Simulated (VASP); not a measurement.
# A few sheets of TiTe2: what the settings do to the work function, part 3 of 5

How far does the level below the vacuum of a few sheets of TiTe2 depend on the numerical settings, and how far on the functional?

VASP 6.6.1, plane waves and PAW; the level of theory is named at each step.

So far, highest filled level below the vacuum (eV): step 2 (the base run) 5.23; step 3 (another mesh, mesh points along a 3, k-mesh 3×3×1) 5.23.

**7. Another vacuum, vacuum width 5**

Level of this step: LDA, no spin polarisation; plane waves and PAW (Te, Ti) (VASP).

Too little vacuum lets the faces of neighbouring images overlap, and too much only costs plane waves.

Contents of INCAR:

```
SYSTEM = TiTe2
PREC = Normal
ENCUT = 350
EDIFF = 1E-06
NELM = 120
ISMEAR = 0
SIGMA = 0.05
LREAL = .FALSE.
ALGO = Normal
GGA = CA
NBANDS = 22
LASPH = .TRUE.
LORBIT = 11
LWAVE = .FALSE.
LCHARG = .FALSE.
KPAR = 4
IDIPOL = 3
LDIPOL = .TRUE.
DIPOL = 0.5 0.5 0.5
LVHAR = .TRUE.
LVACPOTAV = .TRUE.
```

Contents of POSCAR:

```
TiTe2
1.0
    3.7770000000      0.0000000000      0.0000000000
   -1.8885000000      3.2709779500      0.0000000000
    0.0000000000      0.0000000000     14.9133487991
Te Ti
4 2
Direct
    0.6666666670      0.3333333330      0.8323649481
    0.3333333330      0.6666666670      0.6033520795
    0.6666666670      0.3333333330      0.3966479205
    0.3333333330      0.6666666670      0.1676350519
    0.0000000000      0.0000000000      0.7178585130
    0.0000000000      0.0000000000      0.2821414870
```

Contents of KPOINTS:

```
Automatic mesh
0
Gamma
9 9 1
0 0 0
```

Potentials, in the order of the species: Te and Ti (PBE family, release 64).

Launch:

```
mpirun -np 4 vasp_std
```

The program printed:

```text
[... set-up lines as in an earlier step ...]
 entering main loop
       N       E                     dE             d eps       ncg     rms          rms(c)
DAV:   1     0.169356409032E+03    0.16936E+03   -0.88473E+03   528   0.873E+02
DAV:   2    -0.182689201442E+02   -0.18763E+03   -0.18067E+03   624   0.200E+02
DAV:   3    -0.403558816189E+02   -0.22087E+02   -0.20979E+02   756   0.684E+01
DAV:   4    -0.410269661076E+02   -0.67108E+00   -0.66811E+00   698   0.129E+01
DAV:   5    -0.410407383319E+02   -0.13772E-01   -0.13769E-01   668   0.215E+00    0.191E+01
DAV:   6    -0.407925460397E+02    0.24819E+00   -0.59679E+01   692   0.406E+01    0.182E+01
DAV:   7    -0.376985367787E+02    0.30940E+01   -0.65336E+01   756   0.566E+01    0.112E+01
DAV:   8    -0.367899182375E+02    0.90862E+00   -0.32063E+00   596   0.971E+00    0.586E+00
DAV:   9    -0.362274410444E+02    0.56248E+00   -0.23053E+00   710   0.926E+00    0.184E+00
DAV:  10    -0.362230602991E+02    0.43807E-02   -0.39441E-02   632   0.116E+00    0.714E-01
DAV:  11    -0.362202057862E+02    0.28545E-02   -0.11881E-02   712   0.778E-01    0.425E-01
DAV:  12    -0.362202114488E+02   -0.56626E-05   -0.67770E-04   606   0.146E-01    0.263E-01
DAV:  13    -0.362200617964E+02    0.14965E-03   -0.44407E-04   678   0.965E-02    0.103E-01
DAV:  14    -0.362200146654E+02    0.47131E-04   -0.22076E-04   748   0.735E-02    0.284E-02
DAV:  15    -0.362200182849E+02   -0.36194E-05   -0.36769E-05   566   0.318E-02    0.175E-02
DAV:  16    -0.362200187891E+02   -0.50426E-06   -0.20839E-06   348   0.963E-03
 -----------------------------------------------------------------------------
|                                                                             |
|           W    W    AA    RRRRR   N    N  II  N    N   GGGG   !!!           |
|           W    W   A  A   R    R  NN   N  II  NN   N  G    G  !!!           |
|           W    W  A    A  R    R  N N  N  II  N N  N  G       !!!           |
|           W WW W  AAAAAA  RRRRR   N  N N  II  N  N N  G  GGG   !            |
|           WW  WW  A    A  R   R   N   NN  II  N   NN  G    G                |
|           W    W  A    A  R    R  N    N  II  N    N   GGGG   !!!           |
|                                                                             |
|     The minimum charge density times volume of the cell along the axis      |
|     of the dipole correction is larger 1E-1, which could mean that your     |
|     workfunction is not accurate as there is no field free region in        |
|     your cell. Please consider either increasing the size of your cell      |
|     along the dipole correction (vacuum dimension) or perhaps               |
|     increasing the precision of your calculation.                           |
|                                                                             |
 -----------------------------------------------------------------------------

 [... a notice as in an earlier step ...]

   1 F= -.36220019E+02 E0= -.36216881E+02  d E =-.627500E-02
 -----------------------------------------------------------------------------
|                                                                             |
|           W    W    AA    RRRRR   N    N  II  N    N   GGGG   !!!           |
|           W    W   A  A   R    R  NN   N  II  NN   N  G    G  !!!           |
|           W    W  A    A  R    R  N N  N  II  N N  N  G       !!!           |
|           W WW W  AAAAAA  RRRRR   N  N N  II  N  N N  G  GGG   !            |
|           WW  WW  A    A  R   R   N   NN  II  N   NN  G    G                |
|           W    W  A    A  R    R  N    N  II  N    N   GGGG   !!!           |
|                                                                             |
|     The minimum charge density times volume of the cell along the axis      |
|     of the dipole correction is larger 1E-1, which could mean that your     |
|     workfunction is not accurate as there is no field free region in        |
|     your cell. Please consider either increasing the size of your cell      |
|     along the dipole correction (vacuum dimension) or perhaps               |
|     increasing the precision of your calculation.                           |
|                                                                             |
 -----------------------------------------------------------------------------

 [... a notice as in an earlier step ...]
```

Run time: 3.6 s. Hardware: 4 MPI ranks of Intel Xeon 6975P-C (Granite Rapids), shared host; peak memory 0.59 GiB; 12 s of CPU time.

From OUTCAR (step 7):

```text
   ENCUT  =  350.0 eV  25.72 Ry    5.07 a.u.   5.76  5.76 22.75*2*pi/ulx,y,z

   NELECT =      32.0000    total number of electrons

 dipolmoment           0.000000      0.000000     -0.000000 electrons x Angstroem

 E-fermi :   3.9254

 k-point     1 :       0.0000    0.0000    0.0000
  band No.  band energies     occupation
    ...
      8       2.3540      2.00000
      9       2.3540      2.00000
     10       2.3920      2.00000
     11       2.3920      2.00000
     12       3.7157      2.00000
     13       4.3032      0.00000
     14       4.3032      0.00000
     15       4.3076      0.00000
     16       4.3091      0.00000
     17       4.3091      0.00000
    ...

  Total       -4.5087704     -4.5087704     -2.7653878      0.0000000      0.0000000     -0.0000000
  in kB      -39.2074795    -39.2074795    -24.0473293      0.0000000      0.0000000     -0.0000000
  external PRESSURE =     -34.1540961 kB  Pullay stress =       0.0000000 kB

 POSITION                                       TOTAL-FORCE (eV/Angst)
 -----------------------------------------------------------------------------------
      1.88850      1.09033     12.41335        -0.000000      0.000000     -0.224671
     -0.00000      2.18065      8.99800         0.000000     -0.000000      0.292525
      1.88850      1.09033      5.91535        -0.000000      0.000000     -0.292525
     -0.00000      2.18065      2.50000         0.000000      0.000000      0.224671
      0.00000      0.00000     10.70567         0.000000      0.000000     -0.156217
      0.00000      0.00000      4.20767         0.000000      0.000000      0.156217
 -----------------------------------------------------------------------------------
    total drift:                               -0.000000      0.000000     -0.000000

  FREE ENERGIE OF THE ION-ELECTRON SYSTEM (eV)
  ---------------------------------------------------
  free  energy   TOTEN  =       -36.2200187891 eV

  energy  without entropy=      -36.2137437852  energy(sigma->0) =      -36.21688129

[... 2 parts as in an earlier step ...]

[... 14 further parts left out ...]
```

This step gave:

```yaml
electronic_cycles: 16
free_energy_toten: -36.22 eV
energy_at_zero_smearing: -36.22 eV
fermi_energy: 3.925 eV
```

Force by atom:

```csv
atom,x (eV/Å),y (eV/Å),z (eV/Å),size
Te1,0.000,0.000,-0.225,0.225
Te2,0.000,0.000,0.293,0.293
Te3,0.000,0.000,-0.293,0.293
Te4,0.000,0.000,0.225,0.225
Ti5,0.000,0.000,-0.156,0.156
Ti6,0.000,0.000,0.156,0.156
```

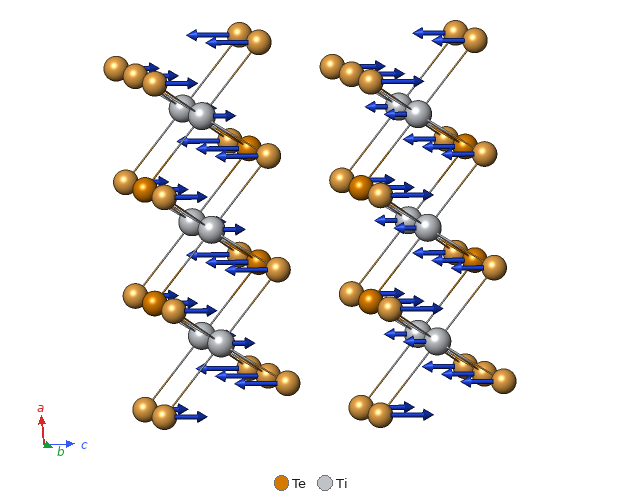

Force as arrows, the longest 0.293 eV/Å. 2×1×1 cells are drawn. Some periodic images of atoms are drawn too.

The program found no flat vacuum in this gap and printed no vacuum level, so no level below the vacuum can be given.

**8. Another vacuum, vacuum width 8**

INCAR is that of step 7.

Contents of POSCAR:

```
TiTe2
1.0
    3.7770000000      0.0000000000      0.0000000000
   -1.8885000000      3.2709779500      0.0000000000
    0.0000000000      0.0000000000     17.9133487991
Te Ti
4 2
Direct
    0.6666666670      0.3333333330      0.7767028351
    0.3333333330      0.6666666670      0.5860434097
    0.6666666670      0.3333333330      0.4139565903
    0.3333333330      0.6666666670      0.2232971649
    0.0000000000      0.0000000000      0.6813731217
    0.0000000000      0.0000000000      0.3186268783
```

KPOINTS is that of step 7.

Launch:

```
mpirun -np 4 vasp_std
```

The program printed:

```text
[... set-up lines as in an earlier step ...]
 entering main loop
       N       E                     dE             d eps       ncg     rms          rms(c)
DAV:   1     0.173983755499E+03    0.17398E+03   -0.86027E+03   528   0.845E+02
DAV:   2    -0.148096430600E+02   -0.18879E+03   -0.17760E+03   630   0.197E+02
DAV:   3    -0.401156387544E+02   -0.25306E+02   -0.24189E+02   748   0.718E+01
DAV:   4    -0.410090923320E+02   -0.89345E+00   -0.88961E+00   740   0.147E+01
[...]
DAV:  18    -0.362090197414E+02   -0.14265E-04   -0.49772E-06   524   0.104E-02    0.148E-02
DAV:  19    -0.362090278778E+02   -0.81365E-05   -0.30302E-06   462   0.674E-03    0.652E-03
DAV:  20    -0.362090285296E+02   -0.65174E-06   -0.30565E-07   294   0.253E-03
 [... a notice as in an earlier step ...]

   1 F= -.36209029E+02 E0= -.36206133E+02  d E =-.579141E-02
 [... a notice as in an earlier step ...]
```

Elapsed: 4.8 s, on 4 MPI ranks; peak memory 0.62 GiB.

From OUTCAR (step 8):

```text
  Total       -4.5883036     -4.5883036     -2.6100140      0.0000000      0.0000000      0.0000000
  in kB      -33.2170715    -33.2170715    -18.8952237      0.0000000      0.0000000      0.0000000
  external PRESSURE =     -28.4431223 kB  Pullay stress =       0.0000000 kB

 POSITION                                       TOTAL-FORCE (eV/Angst)
 -----------------------------------------------------------------------------------
      1.88850      1.09033     13.91335        -0.000000      0.000000     -0.259553
     -0.00000      2.18065     10.49800         0.000000      0.000000      0.282969
      1.88850      1.09033      7.41535        -0.000000     -0.000000     -0.282969
     -0.00000      2.18065      4.00000         0.000000     -0.000000      0.259553
      0.00000      0.00000     12.20567        -0.000000      0.000000     -0.139113
      0.00000      0.00000      5.70767        -0.000000     -0.000000      0.139113
 -----------------------------------------------------------------------------------
    total drift:                                0.000000     -0.000000      0.000000

  FREE ENERGIE OF THE ION-ELECTRON SYSTEM (eV)
  ---------------------------------------------------
  free  energy   TOTEN  =       -36.2090285296 eV

  energy  without entropy=      -36.2032371159  energy(sigma->0) =      -36.20613282

[... 1 part as in an earlier step ...]

[... 2 further parts left out ...]
[key lines of the parts left out:]
E-fermi :   2.3953
```

The program found no flat vacuum in this gap and printed no vacuum level, so no level below the vacuum can be given.

**9. Another vacuum, vacuum width 24**

INCAR is that of step 8.

Contents of POSCAR:

```
TiTe2
1.0
    3.7770000000      0.0000000000      0.0000000000
   -1.8885000000      3.2709779500      0.0000000000
    0.0000000000      0.0000000000     33.9133487991
Te Ti
4 2
Direct
    0.6666666670      0.3333333330      0.6461570318
    0.3333333330      0.6666666670      0.5454489357
    0.6666666670      0.3333333330      0.4545510643
    0.3333333330      0.6666666670      0.3538429682
    0.0000000000      0.0000000000      0.5958029834
    0.0000000000      0.0000000000      0.4041970166
```

KPOINTS is that of step 8.

Launch:

```
mpirun -np 4 vasp_std
```

The program printed:

```text
[... set-up lines as in an earlier step ...]
 entering main loop
       N       E                     dE             d eps       ncg     rms          rms(c)
DAV:   1     0.192461056644E+03    0.19246E+03   -0.80421E+03   528   0.775E+02
DAV:   2    -0.147524850418E+02   -0.20721E+03   -0.19743E+03   726   0.190E+02
DAV:   3    -0.398699871566E+02   -0.25118E+02   -0.24390E+02   672   0.710E+01
DAV:   4    -0.409883709380E+02   -0.11184E+01   -0.11144E+01   744   0.172E+01
[...]
DAV:  26    -0.362082665989E+02   -0.36438E-05   -0.44735E-07   304   0.369E-03    0.281E-03
DAV:  27    -0.362082681946E+02   -0.15957E-05   -0.16965E-07   264   0.293E-03    0.992E-04
DAV:  28    -0.362082684476E+02   -0.25299E-06   -0.31343E-08   264   0.778E-04
 [... a notice as in an earlier step ...]

   1 F= -.36208268E+02 E0= -.36205379E+02  d E =-.577932E-02
```

Elapsed: 10 s, on 4 MPI ranks; peak memory 0.86 GiB; 37 s of CPU time.

Parts of OUTCAR (step 9):

```text
  Total       -4.5893861     -4.5893861     -2.6156109      0.0000000      0.0000000     -0.0000000
  in kB      -17.5497081    -17.5497081    -10.0020365      0.0000000      0.0000000     -0.0000000
  external PRESSURE =     -15.0338175 kB  Pullay stress =       0.0000000 kB

 POSITION                                       TOTAL-FORCE (eV/Angst)
 -----------------------------------------------------------------------------------
      1.88850      1.09033     21.91335         0.000000      0.000000     -0.260518
     -0.00000      2.18065     18.49800        -0.000000      0.000000      0.282137
      1.88850      1.09033     15.41535        -0.000000      0.000000     -0.282137
     -0.00000      2.18065     12.00000         0.000000     -0.000000      0.260518
      0.00000      0.00000     20.20567        -0.000000     -0.000000     -0.137433
      0.00000      0.00000     13.70767        -0.000000      0.000000      0.137433
 -----------------------------------------------------------------------------------
    total drift:                               -0.000000      0.000000     -0.000000

  FREE ENERGIE OF THE ION-ELECTRON SYSTEM (eV)
  ---------------------------------------------------
  free  energy   TOTEN  =       -36.2082684476 eV

  energy  without entropy=      -36.2024891307  energy(sigma->0) =      -36.20537879

[... 1 part as in an earlier step ...]

[... 2 further parts left out ...]
[key lines of the parts left out:]
E-fermi :  -1.2036
```

Against the base run its depth below the vacuum changes by +0.00 eV and the energy by +0.1 meV an atom.

**10. Comparing the runs**

Times are for 4 MPI ranks of Intel Xeon 6975P-C (Granite Rapids), shared host. Results by setting:

```csv
no.,vacuum width,electronic cycles,pressure (GPa),time,memory (GiB)
1,5,16,-3.415,3.6 s,0.59
2,8,20,-2.844,4.8 s,0.62
3,24,28,-1.503,10 s,0.86
```

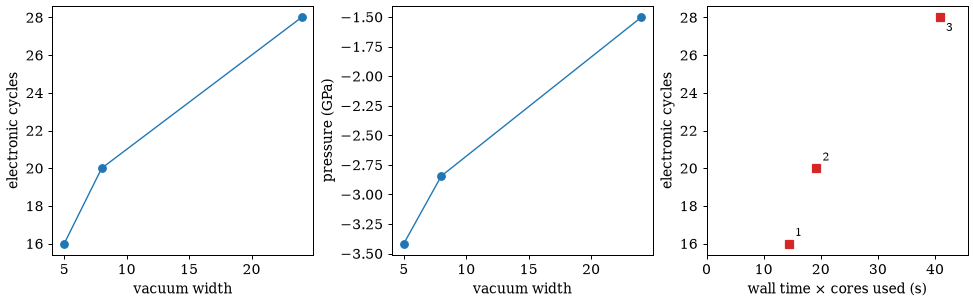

The series as plots; the last panel sets the first result against cost, with the runs numbered as in the table.

**11. A lower cutoff, ENCUT 210**

A lower cutoff is cheaper, and the test is whether a potential difference survives it better than the total energy.

Edit INCAR of step 9 so:

```diff
@@ -2,3 +2,3 @@
 PREC = Normal
-ENCUT = 350
+ENCUT = 210
 EDIFF = 1E-06
```

Contents of POSCAR:

```
TiTe2
1.0
    3.7770000000      0.0000000000      0.0000000000
   -1.8885000000      3.2709779500      0.0000000000
    0.0000000000      0.0000000000     24.9133488000
Te Ti
4 2
Direct
    0.6666666670      0.3333333330      0.6989565690
    0.3333333330      0.6666666670      0.5618674600
    0.6666666670      0.3333333330      0.4381325400
    0.3333333330      0.6666666670      0.3010434310
    0.0000000000      0.0000000000      0.6304120140
    0.0000000000      0.0000000000      0.3695879860
```

KPOINTS is that of step 9.

Launch:

```
mpirun -np 4 vasp_std
```

The program printed:

```text
[... set-up lines as in an earlier step ...]
 entering main loop
       N       E                     dE             d eps       ncg     rms          rms(c)
DAV:   1     0.134679064877E+03    0.13468E+03   -0.64618E+03   528   0.541E+02
DAV:   2    -0.239861148190E+02   -0.15867E+03   -0.15235E+03   750   0.171E+02
DAV:   3    -0.402798243224E+02   -0.16294E+02   -0.15872E+02   690   0.579E+01
DAV:   4    -0.410128838821E+02   -0.73306E+00   -0.72891E+00   752   0.135E+01
[...]
DAV:  24    -0.362116246639E+02   -0.32251E-05   -0.83733E-07   276   0.617E-03    0.264E-03
DAV:  25    -0.362116260632E+02   -0.13993E-05   -0.64352E-07   284   0.301E-03    0.130E-03
DAV:  26    -0.362116263519E+02   -0.28878E-06   -0.16263E-07   264   0.250E-03
 [... a notice as in an earlier step ...]

   1 F= -.36211626E+02 E0= -.36208733E+02  d E =-.578573E-02
```

Wall time 4.2 s (4 MPI ranks); peak memory 0.55 GiB.

OUTCAR, selected parts (step 11):

```text
  Total       -4.6239163     -4.6239163     -2.6578414      0.0000000      0.0000000     -0.0000000
  in kB      -24.0693208    -24.0693208    -13.8351203      0.0000000      0.0000000     -0.0000000
  external PRESSURE =     -20.6579206 kB  Pullay stress =       0.0000000 kB

 POSITION                                       TOTAL-FORCE (eV/Angst)
 -----------------------------------------------------------------------------------
      1.88850      1.09033     17.41335         0.000000      0.000000     -0.255913
     -0.00000      2.18065     13.99800         0.000000     -0.000000      0.279371
      1.88850      1.09033     10.91535        -0.000000      0.000000     -0.279371
     -0.00000      2.18065      7.50000        -0.000000     -0.000000      0.255913
      0.00000      0.00000     15.70567        -0.000000      0.000000     -0.137727
      0.00000      0.00000      9.20767        -0.000000      0.000000      0.137727
 -----------------------------------------------------------------------------------
    total drift:                                0.000000      0.000000     -0.000000

  FREE ENERGIE OF THE ION-ELECTRON SYSTEM (eV)
  ---------------------------------------------------
  free  energy   TOTEN  =       -36.2116263519 eV

  energy  without entropy=      -36.2058406205  energy(sigma->0) =      -36.20873349

[... 1 part as in an earlier step ...]

[... 2 further parts left out ...]
[key lines of the parts left out:]
E-fermi :   0.2532
```

Numbers from this step:

```
electronic cycles                          : 26
Fermi energy                               : 0.2532 eV
vacuum levels                              : 5.482, 5.482 eV
work functions of the upper and lower face : 5.229, 5.229 eV
highest filled level below the vacuum      : 5.229 eV
```

Against the base run its depth below the vacuum changes by -0.00 eV and the energy by -0.5 meV an atom.

[end of part 3 of 5]

[Lines on the potential files, build, host, timing and source positions are cut from VASP's logs without a mark.]

[Logs are printed without paths, hosts, clocks, repeated set-up lines and the standing remarks that a program may print on its own settings, such as how far it seeks lower states.]

[Hosts, paths, dates, database ids (printed as entryN), source tags and the programs' standing remarks are cut or masked in the printed files.]

[Runs that stopped without an error message from VASP are left out.]

[In band tables of VASP the shares of atoms and orbitals are scaled to a sum of 1 inside the atoms' spheres.]
